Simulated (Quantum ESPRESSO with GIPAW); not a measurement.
# P3N5: NMR parameters from first principles

Wanted: NMR shieldings for each site of P3N5.

Program: Quantum ESPRESSO with GIPAW 8.0dev (patched build). Level of theory: DFT, PBEsol, plane-wave PAW (pslibrary 1.0.0 recipes), scalar-relativistic, GIPAW; a patched development version of the program. Results are calculated unless marked as measured.

**1. Set-up**

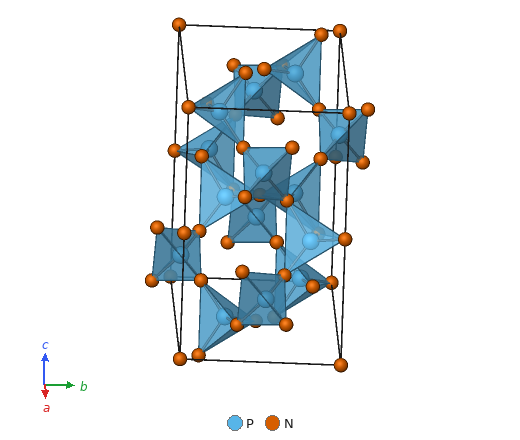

The cell as given, slightly off an axis (phosphorus blue, nitrogen orange). This picture shows the conventional cell, with its axes. Bonds to atoms that aren't drawn are left out. Some periodic images of atoms are drawn too.

Structure file:

```cif
data_structure
_symmetry_space_group_name_H-M 'P 1'
_symmetry_Int_Tables_number 1
_cell_length_a 5.0008
_cell_length_b 5.0008
_cell_length_c 9.1636
_cell_angle_alpha 110.639
_cell_angle_beta 110.639
_cell_angle_gamma 71.597
_cell_volume 195.84
loop_
_atom_site_label
_atom_site_type_symbol
_atom_site_fract_x
_atom_site_fract_y
_atom_site_fract_z
_atom_site_occupancy
P1 P 0.51999 0.48001 0.25000 1
P2 P 0.66100 0.06733 0.44295 1
P3 P 0.06733 0.66100 0.94295 1
P4 P 0.33900 0.93267 0.55705 1
P5 P 0.93267 0.33900 0.05705 1
P6 P 0.48001 0.51999 0.75000 1
N7 N 0.00000 0.00000 0.50000 1
N8 N 0.77965 0.49669 0.19745 1
N9 N 0.49814 0.21472 0.59807 1
N10 N 0.00000 0.00000 0.00000 1
N11 N 0.50331 0.22035 0.30255 1
N12 N 0.22035 0.50331 0.80255 1
N13 N 0.50186 0.78528 0.40193 1
N14 N 0.78528 0.50186 0.90193 1
N15 N 0.49669 0.77965 0.69745 1
N16 N 0.21472 0.49814 0.09807 1
```

The cell is a computed entry of the Materials Project; it need not be the form that is stable at ambient conditions.

This structure had its atoms relaxed beforehand (DFT, PBEsol, plane-wave PAW (pslibrary 1.0.0 recipes), Quantum ESPRESSO with GIPAW), starting from the database entry, since shieldings follow bond lengths closely.

**2. The SCF step**

GIPAW is a response on top of the ground state, so the wavefunctions come first. Their errors pass straight into the induced current, hence the tight threshold. No empty states are asked for: the response is solved without them. The mesh has a spacing of 0.35 Å⁻¹ at most. The PAW files were made with ld1.x from the pslibrary 1.0.0 recipes, with GIPAW reconstruction switched on.

Input file scf.in:

```
&control
  calculation = 'scf'
  prefix = 'x'
  outdir = './tmp/'
  pseudo_dir = './'
/
&system
  ibrav = 0
  nat = 16
  ntyp = 2
  ecutwfc = 55
  ecutrho = 340
  nbnd = 40
/
&electrons
  conv_thr = 1.0d-10
  mixing_beta = 0.7
  electron_maxstep = 100
/
ATOMIC_SPECIES
  P 30.974 P.pbesol-n-kjpaw_psl.1.0.0-gipaw.UPF
  N 14.007 N.pbesol-n-kjpaw_psl.1.0.0-gipaw.UPF
CELL_PARAMETERS angstrom
  4.05607446 -2.92518408 0.00000000
  4.05607446 2.92518408 0.00000000
  -3.98225822 0.00000000 8.25309305
ATOMIC_POSITIONS crystal
  P 0.51999057 0.48000943 0.25000000
  P 0.66100401 0.06733183 0.44295310
  P 0.06733183 0.66100401 0.94295310
  P 0.33899599 0.93266817 0.55704690
  P 0.93266817 0.33899599 0.05704690
  P 0.48000943 0.51999057 0.75000000
  N -0.00000000 -0.00000000 0.50000000
  N 0.77965164 0.49669420 0.19744542
  N 0.49814160 0.21472173 0.59807270
  N -0.00000000 0.00000000 0.00000000
  N 0.50330580 0.22034836 0.30255458
  N 0.22034836 0.50330580 0.80255458
  N 0.50185840 0.78527827 0.40192730
  N 0.78527827 0.50185840 0.90192730
  N 0.49669420 0.77965164 0.69744542
  N 0.21472173 0.49814160 0.09807270
K_POINTS automatic
  4 4 3 0 0 0
```

On the command line:

```bash
$ mpirun -np 4 pw.x -nk 4 -in scf.in > scf.out
```

The log of the run:

```text
[...]
as large as its charge; the limit is 4.5
     Functions over the limit replaced by smooth ones with the moment of the charge, as mend_augmentation asks: 2
     This moves results (see INPUT_PW). Waves and levels in the save fit builds from 8.0dev_s219 on
     using ibrav=0 with symmetry is DISCOURAGED, use correct ibrav instead

     bravais-lattice index     =            0
     lattice parameter (alat)  =       9.4502  a.u.
     unit-cell volume          =    1321.6074 (a.u.)^3
     number of atoms/cell      =           16
     number of atomic types    =            2
     number of electrons       =        80.00
     number of Kohn-Sham states=           40
     kinetic-energy cutoff     =      55.0000  Ry
     charge density cutoff     =     340.0000  Ry
     scf convergence threshold =      1.0E-10
     mixing beta               =       0.7000
     number of iterations used =            8  plain     mixing
     Exchange-correlation= SLA-PW-PSX-PSC
                           (   1   4  10   8   0   0   0)
[...]
P                 5.00    30.97400     P ( 1.00)
     N                 5.00    14.00700     N ( 1.00)

      4 Sym. Ops., with inversion, found ( 2 have fractional translation)
[...]
number of k points=    17
[...]
Dense  grid:   140009 G-vectors     FFT dimensions: (  60,  60, 108)

     Smooth grid:    72817 G-vectors     FFT dimensions: (  45,  45,  90)

     Check: negative core charge=   -0.000005

     Initial potential from superposition of free atoms

     starting charge      79.9990, renormalised to      80.0000
     Starting wfcs are   64 randomized atomic wfcs

     Self-consistent Calculation

     iteration #  1     ecut=    55.00 Ry     beta= 0.70
     Davidson diagonalization with overlap
     ethr =  1.00E-02,  avg # of iterations =  2.8

     total energy              =    -602.72788017 Ry
     estimated scf accuracy    <       4.32867042 Ry

     iteration #  2     ecut=    55.00 Ry     beta= 0.70
     Davidson diagonalization with overlap
     ethr =  5.41E-03,  avg # of iterations =  3.0

     total energy              =    -604.25221589 Ry
     estimated scf accuracy    <       2.09159835 Ry

     iteration #  3     ecut=    55.00 Ry     beta= 0.70
     Davidson diagonalization with overlap
     ethr =  2.61E-03,  avg # of iterations =  2.0

     total energy              =    -604.50914504 Ry
     estimated scf accuracy    <       0.08329900 Ry

[...]
total energy              =    -604.55455702 Ry
[...]
iteration # 16     ecut=    55.00 Ry     beta= 0.70
     Davidson diagonalization with overlap
     ethr =  6.28E-13,  avg # of iterations =  2.0

     total energy              =    -604.55455702 Ry
     estimated scf accuracy    <          1.3E-10 Ry

     iteration # 17     ecut=    55.00 Ry     beta= 0.70
     Davidson diagonalization with overlap
     ethr =  1.66E-13,  avg # of iterations =  3.4

     End of self-consistent calculation
     [one-electron energies left out]

!    total energy              =    -604.55455702 Ry
     total all-electron energy =     -5189.899836 Ry
     estimated scf accuracy    <          1.8E-12 Ry

     The total energy is the sum of the following terms:
     one-electron contribution =     -98.80962917 Ry
     hartree contribution      =      93.50266486 Ry
     xc contribution           =     -85.34166260 Ry
     ewald contribution        =    -192.87458303 Ry
     one-center paw contrib.   =    -321.03134707 Ry

     convergence has been achieved in  17 iterations
[...]
JOB DONE.
```

The job ended after 2 min (4 MPI ranks of Arm Neoverse V1, shared host; peak memory 1.2 GiB; 7.9 min of CPU time).

It converged in 17 cycles to an estimated accuracy of 2e-12 Ry, on 17 irreducible k-points.

**3. Magnetic response**

The job finds the current that a weak uniform field induces (applied as a long wave, q_gipaw) and the field that this current makes at each nucleus. On atoms with p or d valence electrons much of the paramagnetic part arises close to the nucleus, where the PAW partial waves rebuild the true states. pawproj makes the reconstruction use the PAW data sets' own projectors.

Input file nmr.in:

```
&inputgipaw
  job = 'nmr'
  prefix = 'x'
  tmp_dir = './tmp/'
  restart_mode = 'from_scratch'
  verbosity = 'low'
  q_gipaw = 0.01
  spline_ps = .true.
  conv_threshold = 1.0d-11
  use_nmr_macroscopic_shape = .false.
  pawproj(1) = .true.
  pawproj(2) = .true.
/
```

On the command line:

```bash
$ mpirun -np 4 gipaw.x -in nmr.in > nmr.out
```

The log of the run:

```text
[banner, memory and clock lines left out]
[a note of our patched build left out]

     Parallelizing q-star over 1 images

     IMPORTANT: XC functional enforced from input :
     Exchange-correlation= PBESOL
                           (   1   4  10   8   0   0   0)
     Any further DFT definition will be discarded
     Please, verify this is what you really want

     In N.pbesol-n-kjpaw_psl.1.0.0-gipaw.UPF the largest augmentation function (projectors 1 and 4, L = 1) is 9.4 times
     as large as its charge; the limit is 4.5
     Functions over the limit replaced by smooth ones with the moment of the charge, as in the saved run: 2

     Check: negative core charge=   -0.000005
[...]
alpha_pv=     41.2041 eV

     spline_ps is .false., expect some extrapolation errors

     q-space interpolation up to    66.00 Rydberg

     GIPAW job: nmr
     NMR macroscopic correction: no
[...]
Computing the magnetic susceptibility     isolve=0    ethr=  0.1000E-10
     Starting from scratch
     k-point #    1 of    17      pool #  1    cpu time:       1.7
[...]
End of magnetic susceptibility calculation

     f-sum rule (1st term):
           -79.8932         -0.0000          0.0177
            -0.0000        -79.8376         -0.0000
             0.0173         -0.0000        -79.8220

     f-sum rule (2nd term):
            -1.5694          0.0000         -0.0177
            -0.0000         -1.6162         -0.0000
            -0.0173          0.0000         -1.6222

     f-sum rule (should be   -81.4411):
           -81.4626         -0.0000         -0.0001
            -0.0000        -81.4539         -0.0000
             0.0000         -0.0000        -81.4442

[... susceptibilities left out ...]
     Contributions to the NMR chemical shifts: -------------------------------

     Macroscopic shape contribution in ppm:                    0.00
             0.0000          0.0000          0.0000
             0.0000          0.0000          0.0000
             0.0000          0.0000          0.0000

     Core contribution in ppm:

     Atom  1  P   pos: (  0.611999 -0.023386  0.412585)  core sigma:         907.87
     Atom  2  P   pos: (  0.238006 -0.347261  0.731023)  core sigma:         907.87
     Atom  3  P   pos: ( -0.160153  0.347261  1.556193)  core sigma:         907.87
     Atom  4  P   pos: (  0.587833  0.347261  0.919317)  core sigma:         907.87
     Atom  5  P   pos: (  0.985991 -0.347261  0.094147)  core sigma:         907.87
     Atom  6  P   pos: (  0.213840  0.023386  1.237755)  core sigma:         907.87
     Atom  7  N   pos: ( -0.398159  0.000000  0.825170)  core sigma:         235.22
     Atom  8  N   pos: (  0.877987 -0.165513  0.325852)  core sigma:         235.22
     Atom  9  N   pos: (  0.101932 -0.165783  0.987023)  core sigma:         235.22
     Atom 10  N   pos: (  0.000000  0.000000  0.000000)  core sigma:         235.22
     Atom 11  N   pos: (  0.346011 -0.165513  0.499318)  core sigma:         235.22
     Atom 12  N   pos: ( -0.052148  0.165513  1.324488)  core sigma:         235.22
     Atom 13  N   pos: (  0.723907  0.165783  0.663317)  core sigma:         235.22
     Atom 14  N   pos: (  0.325748 -0.165783  1.488487)  core sigma:         235.22
     Atom 15  N   pos: (  0.479828  0.165513  1.151022)  core sigma:         235.22
     Atom 16  N   pos: (  0.500091  0.165783  0.161853)  core sigma:         235.22

     Bare contribution in ppm:

     Atom  1  P   pos: (  0.611999 -0.023386  0.412585)  bare sigma:         -41.11
[...]
Atom  2  P   pos: (  0.238006 -0.347261  0.731023)  bare sigma:         -38.10
[...]
Atom  3  P   pos: ( -0.160153  0.347261  1.556193)  bare sigma:         -38.10
[...]
Atom  4  P   pos: (  0.587833  0.347261  0.919317)  bare sigma:         -38.10
[...]
Atom  5  P   pos: (  0.985991 -0.347261  0.094147)  bare sigma:         -38.10
[...]
Atom  6  P   pos: (  0.213840  0.023386  1.237755)  bare sigma:         -41.11
[...]
Atom  7  N   pos: ( -0.398159  0.000000  0.825170)  bare sigma:          14.82
[...]
Atom  8  N   pos: (  0.877987 -0.165513  0.325852)  bare sigma:           8.48
[...]
Atom  9  N   pos: (  0.101932 -0.165783  0.987023)  bare sigma:         -11.57
[...]
Atom 10  N   pos: (  0.000000  0.000000  0.000000)  bare sigma:          14.82
[...]
Atom 11  N   pos: (  0.346011 -0.165513  0.499318)  bare sigma:           8.48
[...]
Atom 12  N   pos: ( -0.052148  0.165513  1.324488)  bare sigma:           8.48
[...]
Atom 13  N   pos: (  0.723907  0.165783  0.663317)  bare sigma:         -11.57
[...]
Atom 14  N   pos: (  0.325748 -0.165783  1.488487)  bare sigma:         -11.57
[...]
Atom 15  N   pos: (  0.479828  0.165513  1.151022)  bare sigma:           8.48
[...]
Atom 16  N   pos: (  0.500091  0.165783  0.161853)  bare sigma:         -11.57
[...]
Diamagnetic contribution in ppm:

     Atom  1  P   pos: (  0.611999 -0.023386  0.412585)  dia sigma:          -2.03
[...]
Atom  3  P   pos: ( -0.160153  0.347261  1.556193)  para_oo sigma:          -5.16
[...]
Atom  4  P   pos: (  0.587833  0.347261  0.919317)  para_oo sigma:          -5.16
[...]
Atom  5  P   pos: (  0.985991 -0.347261  0.094147)  para_oo sigma:          -5.16
[...]
Atom  6  P   pos: (  0.213840  0.023386  1.237755)  para_oo sigma:          -5.05
[...]
Atom  7  N   pos: ( -0.398159  0.000000  0.825170)  para_oo sigma:          -3.03
[...]
Atom  8  N   pos: (  0.877987 -0.165513  0.325852)  para_oo sigma:          -2.84
[...]
Atom  9  N   pos: (  0.101932 -0.165783  0.987023)  para_oo sigma:          -1.98
[...]
Atom 10  N   pos: (  0.000000  0.000000  0.000000)  para_oo sigma:          -3.03
[...]
Atom 11  N   pos: (  0.346011 -0.165513  0.499318)  para_oo sigma:          -2.84
[...]
Atom 12  N   pos: ( -0.052148  0.165513  1.324488)  para_oo sigma:          -2.84
[...]
Atom 13  N   pos: (  0.723907  0.165783  0.663317)  para_oo sigma:          -1.98
[...]
Atom 14  N   pos: (  0.325748 -0.165783  1.488487)  para_oo sigma:          -1.98
[...]
Atom 15  N   pos: (  0.479828  0.165513  1.151022)  para_oo sigma:          -2.84
[...]
Atom 16  N   pos: (  0.500091  0.165783  0.161853)  para_oo sigma:          -1.98
[...]
Paramagnetic US L_R Q_R contribution in ppm:

     Atom  1  P   pos: (  0.611999 -0.023386  0.412585)  para_lq sigma:          41.68
[...]
Atom  2  P   pos: (  0.238006 -0.347261  0.731023)  para_lq sigma:          43.66
[...]
Atom  3  P   pos: ( -0.160153  0.347261  1.556193)  para_lq sigma:          43.66
[...]
Atom  4  P   pos: (  0.587833  0.347261  0.919317)  para_lq sigma:          43.66
[...]
Atom  5  P   pos: (  0.985991 -0.347261  0.094147)  para_lq sigma:          43.66
[...]
Atom  6  P   pos: (  0.213840  0.023386  1.237755)  para_lq sigma:          41.68
[...]
Atom  7  N   pos: ( -0.398159  0.000000  0.825170)  para_lq sigma:         -50.94
[...]
Atom  8  N   pos: (  0.877987 -0.165513  0.325852)  para_lq sigma:         -50.35
[...]
Atom  9  N   pos: (  0.101932 -0.165783  0.987023)  para_lq sigma:         -50.50
[...]
Atom 10  N   pos: (  0.000000  0.000000  0.000000)  para_lq sigma:         -50.94
[...]
Atom 11  N   pos: (  0.346011 -0.165513  0.499318)  para_lq sigma:         -50.35
[...]
Atom 12  N   pos: ( -0.052148  0.165513  1.324488)  para_lq sigma:         -50.35
[...]
Atom 13  N   pos: (  0.723907  0.165783  0.663317)  para_lq sigma:         -50.50
[...]
Atom 14  N   pos: (  0.325748 -0.165783  1.488487)  para_lq sigma:         -50.50
[...]
Atom 15  N   pos: (  0.479828  0.165513  1.151022)  para_lq sigma:         -50.35
[...]
Atom 16  N   pos: (  0.500091  0.165783  0.161853)  para_lq sigma:         -50.50
[...]
Total NMR chemical shifts in ppm: ---------------------------------------
     (adopting the Simpson convention for anisotropy and asymmetry)-----------

     Atom  1  P   pos: (  0.611999 -0.023386  0.412585)  Total sigma:         332.22
           346.9860          0.0000        -16.5378
            -0.0000        355.4448         -0.0000
           -66.3296         -0.0000        294.2200

     P       1    anisotropy:    -91.10    eta:    0.2351
[...]
Atom  2  P   pos: (  0.238006 -0.347261  0.731023)  Total sigma:         345.09
           287.4123         12.3646        -13.5148
           -21.1478        410.3463       -104.1608
            24.3208        -93.0325        337.5030

     P       2    anisotropy:    201.27    eta:    0.1398
[...]
Atom  3  P   pos: ( -0.160153  0.347261  1.556193)  Total sigma:         345.09
[... its tensor is left out ...]
     Atom  4  P   pos: (  0.587833  0.347261  0.919317)  Total sigma:         345.09
[... its tensor is left out ...]
     Atom  5  P   pos: (  0.985991 -0.347261  0.094147)  Total sigma:         345.09
[... its tensor is left out ...]
     Atom  6  P   pos: (  0.213840  0.023386  1.237755)  Total sigma:         332.22
[... its tensor is left out ...]
     Atom  7  N   pos: ( -0.398159  0.000000  0.825170)  Total sigma:         134.74
           110.2412         16.5445         -6.3380
            15.4240        151.2620        -36.5814
            -0.6187        -48.8061        142.7241

     N       7    anisotropy:     86.44    eta:    0.2860
[...]
Atom  8  N   pos: (  0.877987 -0.165513  0.325852)  Total sigma:         118.49
           106.8489         11.2932          7.0269
            19.3138        131.4913         18.1643
             8.4279         18.2505        117.1171

     N       8    anisotropy:     48.04    eta:    0.1905
[...]
Atom  9  N   pos: (  0.101932 -0.165783  0.987023)  Total sigma:          74.42
            77.7622          1.6816         -0.0869
             2.7769         71.2076         13.5334
             3.4843         14.7515         74.2779

     N       9    anisotropy:    -23.87    eta:    0.6733
[...]
Atom 10  N   pos: (  0.000000  0.000000  0.000000)  Total sigma:         134.74
[... its tensor is left out ...]
     Atom 11  N   pos: (  0.346011 -0.165513  0.499318)  Total sigma:         118.49
[... its tensor is left out ...]
     Atom 12  N   pos: ( -0.052148  0.165513  1.324488)  Total sigma:         118.49
[... its tensor is left out ...]
     Atom 13  N   pos: (  0.723907  0.165783  0.663317)  Total sigma:          74.42
[... its tensor is left out ...]
     Atom 14  N   pos: (  0.325748 -0.165783  1.488487)  Total sigma:          74.42
[... its tensor is left out ...]
     Atom 15  N   pos: (  0.479828  0.165513  1.151022)  Total sigma:         118.49
[... its tensor is left out ...]
     Atom 16  N   pos: (  0.500091  0.165783  0.161853)  Total sigma:          74.42
[... its tensor is left out ...]
```

Wall time 21 min (4 MPI ranks); peak memory 0.7 GiB; 85 min of CPU time.

The f-sum rule is met to 0.021 of 81.4 (0.03 %). Converged shieldings require that this miss be small, but a small miss does not prove them. This build smooths some augmentation functions of the files as it reads them, which, it says, moves results; by how much was not measured here.

From the symmetric part of each tensor, with principal values σ11 ≤ σ22 ≤ σ33: σ_iso is their mean, the span is σ33 − σ11 and the skew 3(σ_iso − σ22)/span. (gipaw.x prints an anisotropy in another convention.)

| site | atom no. | atoms in cell | σ_iso (ppm) | span (ppm) | skew |
| --- | --- | --- | --- | --- | --- |
| P(1) | 1 | 2 | 332.2 | 98.2 | -0.71 |
| P(2) | 2 | 4 | 345.1 | 210.6 | 0.82 |
| N(1) | 7 | 2 | 134.7 | 94.7 | 0.65 |
| N(2) | 8 | 4 | 118.5 | 51.1 | 0.76 |
| N(3) | 9 | 4 | 74.4 | 29.2 | -0.27 |

The macroscopic shape term is switched off. For a spherical sample the valence susceptibility of this run would add about 8 ppm to every site, a rough estimate, since the susceptibility converges slowly and lacks part of the PAW terms. Differences within the crystal don't depend on it, but shieldings of different compounds can't be compared to better than a few ppm without it.

In this run the largest span is that of P(2) (site symmetry 1), with principal values 268.6, 287.4 and 479.3 ppm.

**4. From shieldings to shifts**

Covalently bonded atoms count as neighbours within 1.18 times the sum of their radii. Otherwise a cation's neighbours lie within 1.2 times its shortest bond (1.3 for large cations, each anion's radius taken off where they differ), and an anion's are the cations that count it.

| site | atom no. | atoms in cell | surroundings | bonds (Å) | σ_iso (ppm) |
| --- | --- | --- | --- | --- | --- |
| P(1) | 1 | 2 | PN4 | 1.57 to 1.67 | 332.2 |
| P(2) | 2 | 4 | PN4 | 1.55 to 1.71 | 345.1 |
| N(1) | 7 | 2 | bound to P2 | 1.549 | 134.7 |
| N(2) | 8 | 4 | bound to P2 | 1.569 | 118.5 |
| N(3) | 9 | 4 | bound to P3 | 1.67 to 1.71 | 74.4 |

The 2 P sites spread over 12.9 ppm in shielding, from P(1) (least shielded) to P(2). By surroundings the N shieldings are 3-coordinate: 74.4; 2-coordinate: 118.5 to 134.7 ppm.

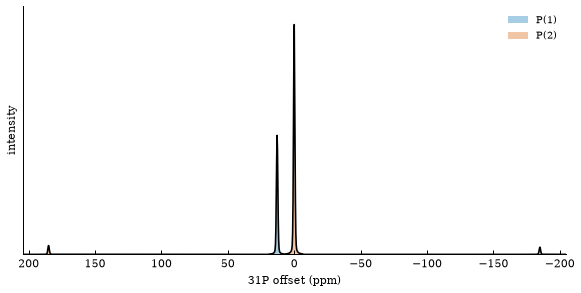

Simulated spectrum: 31P MAS at 60 kHz, 18.8 T (324.3 MHz), lines broadened by 1.2 ppm; the axis counts ppm from the isotropic position of P(2), as −Δσ; rigid lattice, with dipolar and J couplings left out. Lines over 1.5 % of the strongest (ppm: area): 185.0: 0.04, 12.9: 0.53, 0.0: 1.00, -185.0: 0.03. Spinning sidebands lie 185.0 ppm apart.

At this broadening the 2 isotropic lines are resolved.

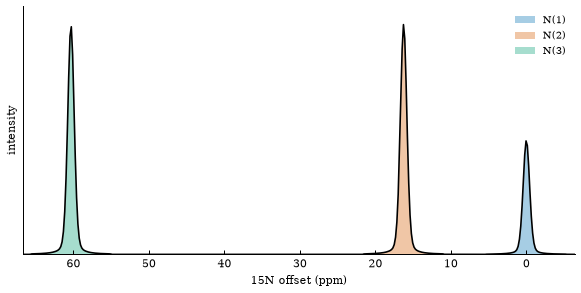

Simulated spectrum: 15N MAS at 40 kHz, 23.5 T (101.5 MHz), lines broadened by 1 ppm; the axis counts ppm from the isotropic position of N(1), as −Δσ; rigid lattice, with dipolar and J couplings left out. Lines over 1.5 % of the strongest (ppm: area): 60.3: 1.00, 16.3: 1.00, 0.0: 0.50.

At this broadening the 3 isotropic lines are resolved.

**5. Summary of results**

* 31P shielding without shape term: 332.2, 345.1 ppm
* 15N shielding without shape term: 74.4, 118.5, 134.7 ppm

In words: 31P has 2 sites, in the ratio 1:2: P(1) (PN4) at a shielding of 332.2 and P(2) (PN4) at a shielding of 345.1 ppm, shape term left out. A shift needs a reference, δ = σ_ref − σ, fixed on measured compounds; for 31P of this kind at this level too few were at hand, or they scattered too widely about a line, so none is given. No sound run at another cutoff or mesh is at hand, so convergence rests on the f-sum rule and on experience with these files. This build of gipaw.x prints that it is not audited and that its numbers are no references by themselves. It also reports spline_ps as false although the input sets it; why was not traced.

[Banner, clock, file and message-heading lines were taken out of the pw.x and gipaw.x logs.]

[Logs are printed without paths, hosts, clocks, repeated set-up lines and the standing remarks that a program may print on its own settings, such as how far it seeks lower states.]

[Hosts, paths, dates, database ids (printed as entryN), source tags and the programs' standing remarks are cut or masked in the printed files.]

[Where no reference line passes its bar on scatter, no shift is given, so a measured shift of this compound may stand uncompared.]
